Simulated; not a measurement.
# Optical response of NaI

Wanted: where NaI starts to absorb, how strongly, and its refractive index.

Calculated with an electronic-structure code; DFT, PBE, plane-wave PAW, default files, scalar-relativistic, independent-particle optical response without local fields.

**1. Set-up**

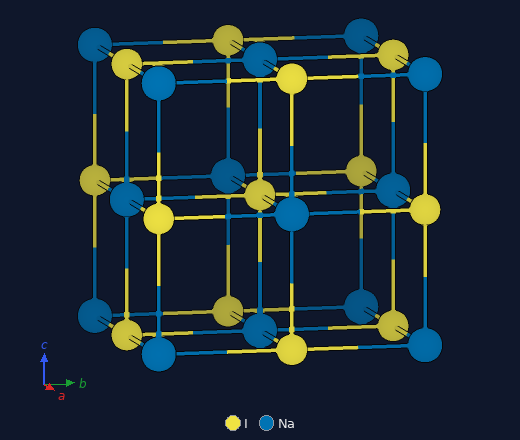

The starting structure, seen slightly off an axis (iodine yellow, sodium blue). This picture shows the conventional cell, with its axes. Some periodic images of atoms are drawn too.

**2. Ground state and bands**

The self-consistent density comes first; it also tells whether there is a gap, which decides the occupations and the need for a Drude term.

This step: DFT, PBE, plane-wave PAW, default files, scalar-relativistic, ground state.

input.yaml reads:

```yaml
crystal:
  lattice:
    - [0.0, 3.2364, 3.2364]
    - [3.2364, 0.0, 3.2364]
    - [3.2364, 3.2364, 0.0]
  atoms:
    - { symbol: I, position: [0.5, 0.5, 0.5] }
    - { symbol: Na, position: [0.0, 0.0, 0.0] }
kpoints:
  mp_grid: { grid: [6, 6, 6] }
  band_path:
    path:
      - [[0.0, 0.0, 0.0], [0.5, 0.0, 0.5], [0.5, 0.25, 0.75], [0.375, 0.375, 0.75], [0.0, 0.0, 0.0], [0.5, 0.5, 0.5], [0.625, 0.25, 0.625], [0.5, 0.25, 0.75], [0.5, 0.5, 0.5], [0.375, 0.375, 0.75]]
      - [[0.625, 0.25, 0.625], [0.5, 0.0, 0.5]]
    npoints: 6
scf:
  occupations: { method: fermi_dirac, width: 0.05 }
  n_extra_bands: 6
hamiltonian:
  xc: pbe
  pseudopotentials: { kind: paw }
output:
  forces: true
  stress: true
  populations: true
  write_bands: true
  write_density: true
  write_potential: true
  elf: true
  volumetric_format: npy
```

Started as:

```sh
> dft run input.yaml --threads 4 --pin off --max-ram 8192MiB --backend cpu --events-out ev --progress --plain --runs-dir out
```

Numbers of over 12 decimals in the logs are rounded to 6 here.

Output:

```text
scf.n_extra_bands = 6 over 13 filled bands (N_el = 26.0): the run solves 19 bands
Engine: dft, aarch64-unknown-linux-gnu
Pseudopotentials: kind: paw
Pseudopotential: I, paw, valence charge 17, recommended cutoff 420 eV (normal), I.paw
Pseudopotential: Na, paw, valence charge 9, recommended cutoff 420 eV (normal), Na.paw
Functional definition: PBE
  parameter kappa = 0.804
  parameter beta = 0.066725
  exchange = pbe_x(kappa = kappa, mu = beta*pi^2/3)
  correlation = pbe_c(beta = beta)
Crystal: 2 atoms, lattice volume = 67.798 Å³
Basis set: ecut = 420 eV, 1363 PW (Γ), exchange–correlation on 64×64×64 points (8 copies of the dense FFT grid, shifted against one another)
Bands: 19, of which v1, the nominal top of the filled ones, is band 13 counted from 1 (12 counted from 0)
Symmetry: 48 space group operations
Space group: Fm-3m (ITA 225), of the structure as read, at distance tolerance 4.1e-5 Å
k-points: 16 of 216
Non-local potential: I, projectors of the file, l = 0: 2, l = 1: 2, l = 2: 2, l = 3: 2
Non-local potential: Na, projectors of the file, l = 0: 3, l = 1: 2, l = 2: 1
PAW form: soft (Blöchl's): semilocal exchange-correlation on the pseudo side does not see the compensation charge
PAW one-centre angular grid: I, 590 points (default); XC on 64 Gauss nodes
PAW one-centre angular grid: Na, 110 points (default); XC on 64 Gauss nodes
Initial density: superposition of atomic densities (neutral atoms: chi_scale 0, normalization atom), corrected by the library's trained network
Initial wavefunctions: pseudopotential atomic-orbital guess
Functional: x = pbe(κ = 0.804, μ = 0.219515), c = pbe(β = 0.066725)
SCF iter   1: F=—  HF=-9001.882578 eV  |F-HF|=—  |Δ(HF+E_count)|=         —  Δρ=5.51e-4  dr2=4.60e-4  ethr=1.77e-3  ⟨swp⟩=6.0  Hψ=1618  notcnv=0
preconditioner: auto → none  [insulator: Δε(μ)=3.642 eV  Ē_g=11.805 eV  σ=0.050 eV  W_gap=1.00  n_scr=14 (ndim 8)  ℏωp=12.8 eV  f_vac=0.068  D(μ)=0.00/eV (n_scr^D=0)  ε∞_Penn≈2.2]
SCF iter   2: F=—  HF=-9001.882911 eV  |F-HF|=—  |Δ(HF+E_count)|=   3.33e-4  Δρ=8.12e-4  dr2=1.08e-3  ethr=1.77e-6  ⟨swp⟩=2.7  Hψ=711  notcnv=0  defer=4
SCF iter   3: F=—  HF=-9001.882652 eV  |F-HF|=—  |Δ(HF+E_count)|=   2.59e-4  Δρ=4.89e-4  dr2=3.93e-4  ethr=1.77e-6  ⟨swp⟩=2.1  Hψ=343  notcnv=0  defer=4
SCF iter   4: F=—  HF=-9001.882555 eV  |F-HF|=—  |Δ(HF+E_count)|=   9.74e-5  Δρ=1.76e-4  dr2=4.84e-5  ethr=1.51e-6  ⟨swp⟩=2.0  Hψ=341  notcnv=0  defer=4
SCF iter   5: F=—  HF=-9001.882580 eV  |F-HF|=—  |Δ(HF+E_count)|=   2.56e-5  Δρ=3.95e-5  dr2=2.52e-6  ethr=1.86e-7  ⟨swp⟩=2.4  Hψ=446  notcnv=0  defer=4
SCF iter   6: F=—  HF=-9001.882580 eV  |F-HF|=—  |Δ(HF+E_count)|=   8.44e-7  Δρ=1.91e-5  dr2=5.63e-7  ethr=9.70e-9  ⟨swp⟩=2.6  Hψ=405  notcnv=0  defer=4
SCF iter   7: F=—  HF=-9001.882579 eV  |F-HF|=—  |Δ(HF+E_count)|=   1.42e-7  Δρ=1.12e-5  dr2=2.09e-7  ethr=2.16e-9  ⟨swp⟩=1.1  Hψ=282  notcnv=0  defer=4
SCF iter   8: F=-9001.882579 eV  HF=-9001.882579 eV  |F-HF|=4.24e-9  |Δ(HF+E_count)|=   6.72e-8  Δρ=2.08e-6  dr2=5.57e-9  ethr=3.85e-10  ⟨swp⟩=12.2  Hψ=1939  notcnv=0
SCF 1 converged in 8 iterations: F = -9001.882579 eV  dr2 = 5.57e-9
  greatest PAW one-centre occupation: 0.999 electrons in one spin orbital (limit 2), on the Na atom at site 1 (counted from 0), in its partial waves of l = 0
NSCF: frozen V_eff on 62 k-points
SCF converged after 8 iterations
Free energy (F): -9001.882579 eV
Harris-Foulkes:  -9001.882579 eV  (|F-HF|=4.24e-9)
Internal energy: -9001.882579 eV  (E = F + TS)
E sigma→0 (E₀):  -9001.882579 eV
Fermi energy:    4.908205 eV
--- Per-component energies (eV) ---
  E_band       = -614.424537
  E_kinetic    = 309.814421
  E_local      = -3350.236085  (includes V_loc(G=0)·N_el)
  E_nonlocal   = 24.969276
  E_hartree    = 1519.075292
  E_xc         = -167.305586
  E_vxc        = -179.044317  (∫ρ·V_xc dr)
  E_paw        = -5080.349738  (= ΣΔE_a)
  E_vpaw       = -458.074188  (= ΣTr[D̂ρ^β])
  E_aug_tail   = -0.000041  (compensation charges beyond the density's cutoff)
  E_ewald      = -2257.850118
  E_smearing   = -0.000000  (= −TS)
  E_closure    = -0.000000  (closes the sum)
  Σ components = -9001.882579   (vs F -9001.882579, Δ=0.00e0)
--- Forces (eV/Å), atoms counted from 1 ---
  atom   1  I      0.00000000    -0.00000000     0.00000000
  atom   2  Na    -0.00000000     0.00000000    -0.00000000
  max |Σ_I F_I| component: 5.80e-29 eV/Å
--- Stress (GPa, compression-positive) ---
        0.419557      -0.000000      -0.000000
       -0.000000       0.419557       0.000000
        0.000000      -0.000000       0.419557
  P = ⅓ Tr σ = 0.4196 GPa (4.196 kbar)
--- Band table (eV; the first three rows and the last of 16) ---
  k-point 0: bands = [... 9 lower, -7.9833, 3.0332, 3.0332, 3.0332, 6.6774, 10.9946, 10.9946, 10.9946, ... 2 higher]
  k-point 1: bands = [... 9 lower, -7.9097, 2.3013, 2.9583, 2.9583, 7.4882, 10.5010, 11.1837, 11.1837, ... 2 higher]
  k-point 2: bands = [... 9 lower, -7.7539, 1.2740, 2.8183, 2.8183, 8.1410, 10.7586, 10.7586, 11.0382, ... 2 higher]
  k-point 15: bands = [... 9 lower, -7.5877, 1.3665, 1.9305, 2.1475, 8.3968, 9.5482, 11.6150, 11.6744, ... 2 higher]
--- Löwdin populations: 2 sites ---
  site symbol       q [e]
     0      I     17.5937
     1     Na      8.3659
  spilling = 0.001554 (of n_electrons = 26.000000)
```

The job ended after 1.1 s (4 threads of Arm Neoverse V1, shared host; peak memory 0.33 GiB).

This step gave:

* free energy: -9001.8826 eV
* Fermi energy: 4.908 eV
* gap by band count: 3.644 eV
* electrons: 26
* symmetry operations: 48
* pressure: 0.4196 GPa
* gap on the k-mesh: 3.644 eV
* volume: 67.80 Å³
* gap on the path: 3.644 eV
* least direct gap on the path: 3.644 eV

There is a gap, 3.64 eV on the path, so no carriers' term is needed. The cell is left with a pressure of 0.4 GPa, as it stands unrelaxed at this level.

Electronic bands along the path, in eV, zero at the Fermi level; v1 is the highest filled band, c1 the lowest empty one:

```
    point     v3     v2     v1    c1    c2    c3    c4
        Γ  -1.88  -1.88  -1.88  1.77  6.09  6.09  6.09
        X  -3.77  -2.62  -2.62  2.63  3.69  8.00  9.42
        W  -3.28  -3.28  -2.81  3.96  5.62  5.62  6.05
        K  -3.51  -3.21  -2.47  3.35  4.82  6.83  7.37
        Γ  -1.88  -1.88  -1.88  1.77  6.09  6.09  6.09
        L  -4.05  -2.16  -2.16  3.23  5.59  5.59  6.86
        U  -3.51  -3.21  -2.47  3.35  4.82  6.83  7.37
        W  -3.28  -3.28  -2.81  3.96  5.62  5.62  6.05
        L  -4.05  -2.16  -2.16  3.23  5.59  5.59  6.86
        K  -3.51  -3.21  -2.47  3.35  4.82  6.83  7.37
jump to U  -3.51  -3.21  -2.47  3.35  4.82  6.83  7.37
        X  -3.77  -2.62  -2.62  2.63  3.69  8.00  9.42
```

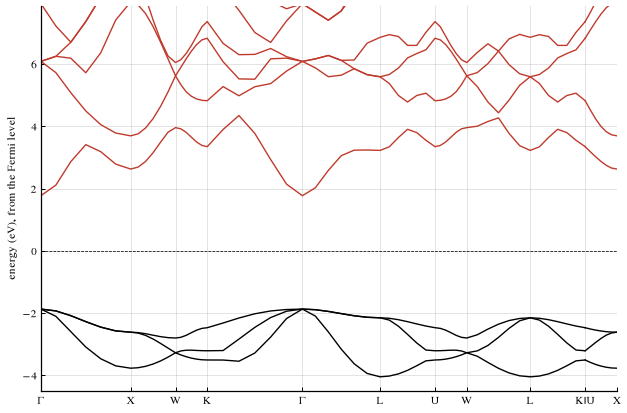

Electronic bands along the path; lines of filled and empty bands in two colours.

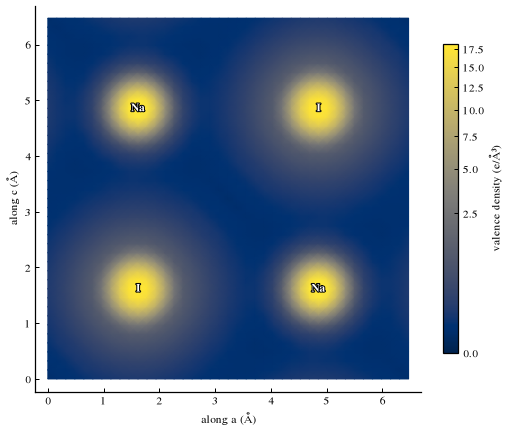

Valence density in the ac plane of the conventional cell at fractional y = 0.000, with atoms of I and Na within 0.2 Å of it. It is the smooth field of the valence electrons, not physical close to the nuclei. The map starts off the cell's origin, so that atoms lie inside it. The colour scale is stretched toward low values.

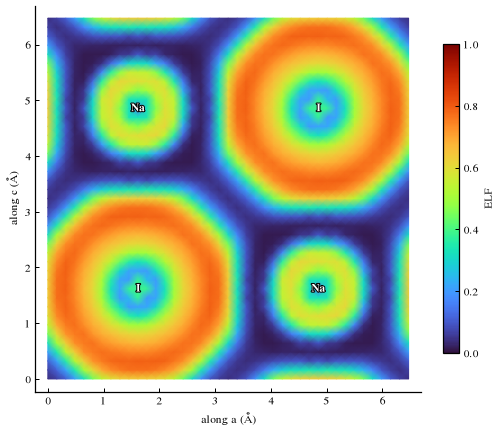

ELF in the ac plane of the conventional cell at fractional y = 0.000, with atoms of I and Na within 0.2 Å of it. It is the smooth field of the valence electrons, not physical close to the nuclei. The map starts off the cell's origin, so that atoms lie inside it.

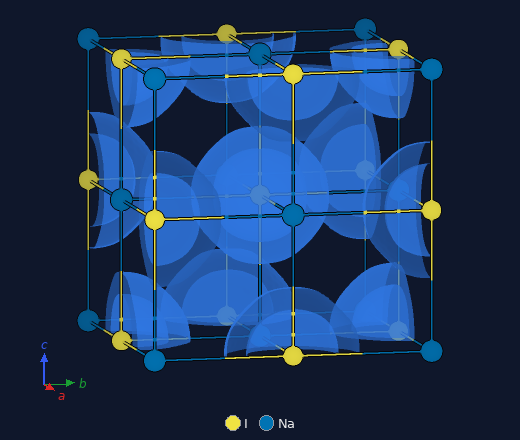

Surface of ELF = 0.71.

**3. Spectrum**

With the density converged, the vertical transitions are summed over the zone.

This step: DFT, PBE, plane-wave PAW, default files, scalar-relativistic, independent-particle optical response without local fields.

input.yaml, the sections that differ from step 2:

```yaml
kpoints:
  mp_grid: { grid: [6, 6, 6] }
scf:
  occupations: { method: fixed }
output:
  optics:
    e_range: [0, 22]
    de: 0.05
    sigma: 0.2
    nscf_kmesh: { grid: [10, 10, 10] }
    bands: { spectra_wanted_up_to: 22 }
# crystal, hamiltonian: as in step 2
```

Output:

```text
[...]
Crystal: 2 atoms, lattice volume = 67.798 Å³
Basis set: ecut = 420 eV, 1363 PW (Γ)
Bands: 17, of which v1, the nominal top of the filled ones, is band 13 counted from 1 (12 counted from 0)
Symmetry: 48 space group operations
[...]
k-points: 16 of 216
[...]
SCF iter   1: F=—  HF=-9001.882714 eV  |F-HF|=—  |Δ(HF+E_count)|=         —  Δρ=5.16e-4  dr2=3.83e-4  ethr=1.77e-3  ⟨swp⟩=5.0  Hψ=1200  notcnv=0  defer=28
[...]
SCF iter  12: F=-9001.882578 eV  HF=-9001.882578 eV  |F-HF|=5.46e-12  |Δ(HF+E_count)|=  3.64e-12  Δρ=1.15e-7  dr2=4.29e-12  ethr=1.00e-12  ⟨swp⟩=2.0  Hψ=528  notcnv=0
SCF 1 converged in 12 iterations: F = -9001.882578 eV  dr2 = 4.29e-12
[...]
NSCF: frozen V_eff on 47 k-points
[...]
output.optics: what the bands over the 47 summed would add to eps1, eps2 and the energy-loss function is held between a lower and an upper bound (5 Lanczos steps). eps1, eps2 and their loss function (loss_summed_bands) are given on every row as the summed bands alone make them. Along an axis, on a row where the two bounds hold the loss function to about 1 % of the greater of itself and 0.5 % of |1/eps|, its cell (loss_completed) is given, with the completed eps1 and eps2 that it is formed of (a cell that is left empty reads nan in the table and null in the record). The two bounds hold it so along every axis on all 441 rows up to 22.000 eV. [rest of the remark cut]
SCF converged after 12 iterations
Free energy (F): -9001.882578 eV
[...]
Internal energy: -9001.882578 eV  (E = F + TS)
E sigma→0 (E₀):  -9001.882578 eV
Fermi energy:    3.033317 eV
[...]
--- Band table (eV; the first three rows and the last of 16) ---
  k-point 0: bands = [... 9 lower, -7.9833, 3.0333, 3.0333, 3.0333, 6.6774, 10.9946, 10.9946, 10.9946]
  k-point 1: bands = [... 9 lower, -7.9097, 2.3014, 2.9584, 2.9584, 7.4882, 10.5010, 11.1837, 11.1837]
  k-point 2: bands = [... 9 lower, -7.7538, 1.2740, 2.8184, 2.8184, 8.1410, 10.7586, 10.7586, 11.0382]
  k-point 15: bands = [... 9 lower, -7.5876, 1.3665, 1.9306, 2.1476, 8.3968, 9.5482, 11.6150, 11.6743]
```

Wall time 8.2 s (4 threads); peak memory 0.72 GiB; 30 s of CPU time.

This step gave:

```
electronic dielectric constant ε∞, mean over x, y and z (by symmetry where fewer were run)                                                          : 3.775
absorption onset, first axis (α over 10⁴ cm⁻¹, or the direct gap if that lies higher)                                                               : 3.644 eV
main peak of Im epsilon, first axis                                                                                                                 : 5.985 eV
centre of weight of the strongest loss peak in the window                                                                                           : 15.03 eV
photocurrent from vertical transitions in a film 500 nm thick on a perfect mirror (two passes), AM1.5G, no front reflection, all carriers collected : 0.2172 mA/cm²
least direct gap on the mesh                                                                                                                        : 3.644 eV
bands summed                                                                                                                                        : 47
spectra valid up to                                                                                                                                 : 30.73 eV
program's estimate of the k-sum error in Im epsilon                                                                                                 : 0.18 %
electrons in the f-sum                                                                                                                              : 17.14
```

The Im ε, any direction has structure finer than the step of the table below, so its rows give means over 1 eV, whole bins alone (the curve runs from 0 to 22 eV). Peaks (eV: height): 6.0: 8.23, 7.4: 7.07.

Im ε, any direction against photon energy; means over each step:

```
photon energy (eV)  Im ε, any direction
                 2                    0
                 3              0.00277
                 4                0.549
                 5                 2.19
                 6                 7.25
                 7                 6.06
                 8                 5.58
                 9                 3.26
                10                 1.72
                11                0.872
                12                0.692
                13                0.587
                14                0.547
                15                0.622
                16                0.424
                17                0.329
                18                0.230
                19                0.152
                20                0.150
                21                0.128
```

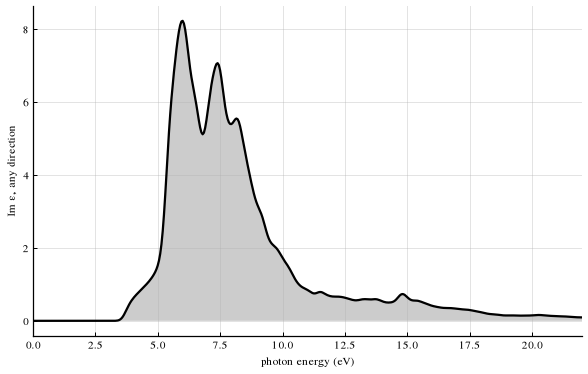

Im ε, any direction against photon energy.

The Re ε, any direction by photon energy:

```
photon energy (eV)  Re ε, any direction
                 0                 3.78
                 1                 3.84
                 2                 4.05
                 3                 4.53
                 4                 5.63
                 5                 7.41
                 6                 4.39
                 7                 2.81
                 8               -0.310
                 9                -1.86
                10                -1.42
                11               -0.739
                12               -0.238
                13               0.0574
                14                0.165
                15                0.153
                16                0.199
                17                0.310
                18                0.351
                19                0.483
                20                0.570
                21                0.592
                22                0.637
```

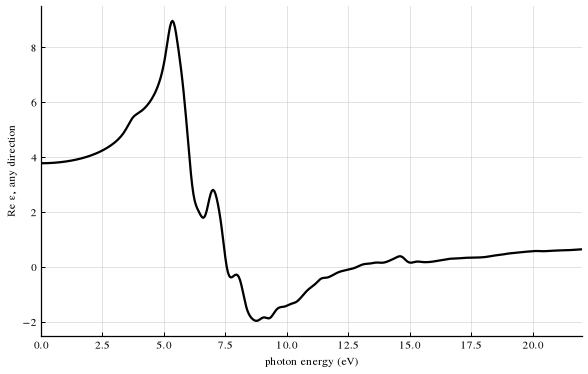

Re ε, any direction, plotted against photon energy.

The loss function −Im 1/ε at q → 0, any direction has structure finer than the step of the table below, so its rows give means over 2 eV, whole bins alone (the curve runs from 0 to 22 eV). Peaks (eV: height): 12.9: 1.77, 16.0: 1.97.

Loss function −Im 1/ε at q → 0, any direction against energy loss; means over each step:

```
energy loss (eV)  loss function −Im 1/ε at q → 0, any direction
               2                                              0
               4                                         0.0148
               6                                         0.0978
               8                                          0.174
              10                                          0.373
              12                                           1.28
              14                                           1.51
              16                                           1.75
              18                                           1.19
              20                                          0.449
```

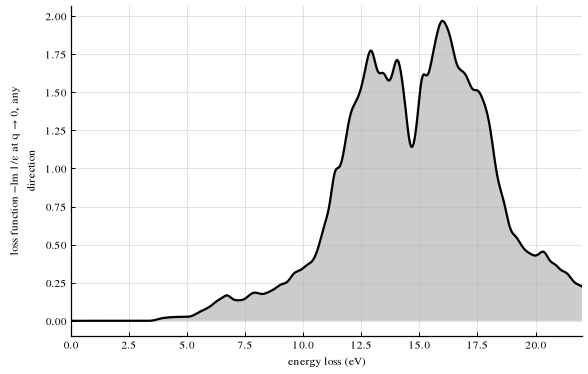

Loss function −Im 1/ε at q → 0, any direction, plotted against energy loss.

The reflectivity at normal incidence, any direction has structure finer than the step of the table below, so its rows give means over 1 eV, whole bins alone (the curve runs from 0 to 22 eV). Peaks (eV: height): 6.0: 32.8, 10.5: 46.8, 15.1: 13.2.

Table of reflectivity at normal incidence, any direction by photon energy; means over each step:

```
photon energy (eV)  reflectivity at normal incidence, any direction (%)
                 1                                                 10.5
                 2                                                 11.3
                 3                                                 13.1
                 4                                                 16.7
                 5                                                 22.9
                 6                                                 31.2
                 7                                                 28.6
                 8                                                 35.8
                 9                                                 42.6
                10                                                 43.7
                11                                                 40.7
                12                                                 27.5
                13                                                 17.6
                14                                                 11.7
                15                                                 11.1
                16                                                 11.6
                17                                                 8.08
                18                                                 6.46
                19                                                 3.59
                20                                                 2.25
                21                                                 1.84
```

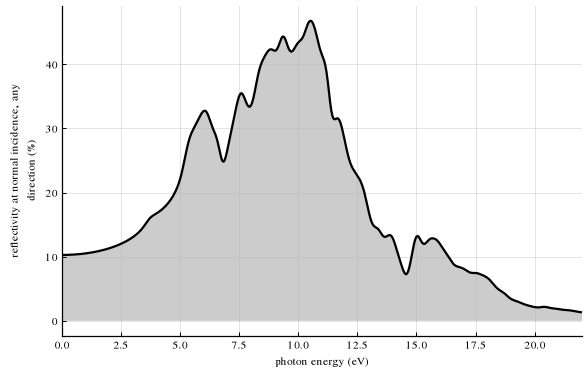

Reflectivity at normal incidence, any direction, plotted against photon energy.

Table of refractive index n and extinction k by photon energy:

```
photon energy (eV)      n       k
                 0   1.94       0
                 1   1.96       0
                 2   2.01       0
                 3   2.13       0
                 4   2.38   0.127
                 5   2.74   0.277
                 6   2.62    1.57
                 7   2.14    1.34
                 8   1.60    1.69
                 9  0.953    1.66
                10  0.639    1.35
                11  0.439   0.965
                12  0.485   0.688
                13  0.559   0.505
                14  0.602   0.445
                15  0.640   0.506
                16  0.573   0.359
                17  0.617   0.267
                18  0.620   0.184
                19  0.703   0.105
                20  0.761  0.0976
                21  0.774  0.0822
                22  0.801  0.0585
```

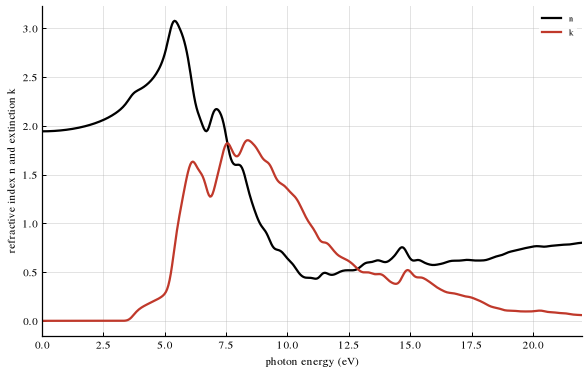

Refractive index n and extinction k, plotted against photon energy.

From ε follow the optical constants at some laser and lamp lines:

```
wavelength (nm)     n      k  R (%)        1/α
            800  1.98  0.000   10.9  over 1 mm
            450  2.09  0.000   12.5  over 1 mm
            405  2.14  0.000   13.2  over 1 mm
            365  2.22  0.002   14.4      14 µm
            308  2.38  0.131   16.8     187 nm
            248  2.73  0.277   22.0      71 nm
            193  2.09  1.533   29.7      10 nm
```

Rows near the edge hang on the gap, which this functional as a rule makes too small, and phonon-assisted absorption is left out.

A film 1 µm thick would pass 79 % of daylight and look colourless in transmission (x = 0.315, y = 0.331).

The f-sum over the summed bands holds 17.1 of the cell's 26 electrons outside the frozen cores, 20 of which lie in bands more than 12 eV below the Fermi level, whose transitions come at higher energies. Up to 22 eV the strength has a mean oscillator energy of 7.8 eV, well above the main peak, so higher transitions carry much of it.

(Part 1 of 2 ends here.)

[Logs are printed without paths, hosts, clocks, repeated set-up lines and the standing remarks that a program may print on its own settings, such as how far it seeks lower states.]

[Hosts, paths, dates, database ids (printed as entryN), source tags and the programs' standing remarks are cut or masked in the printed files.]
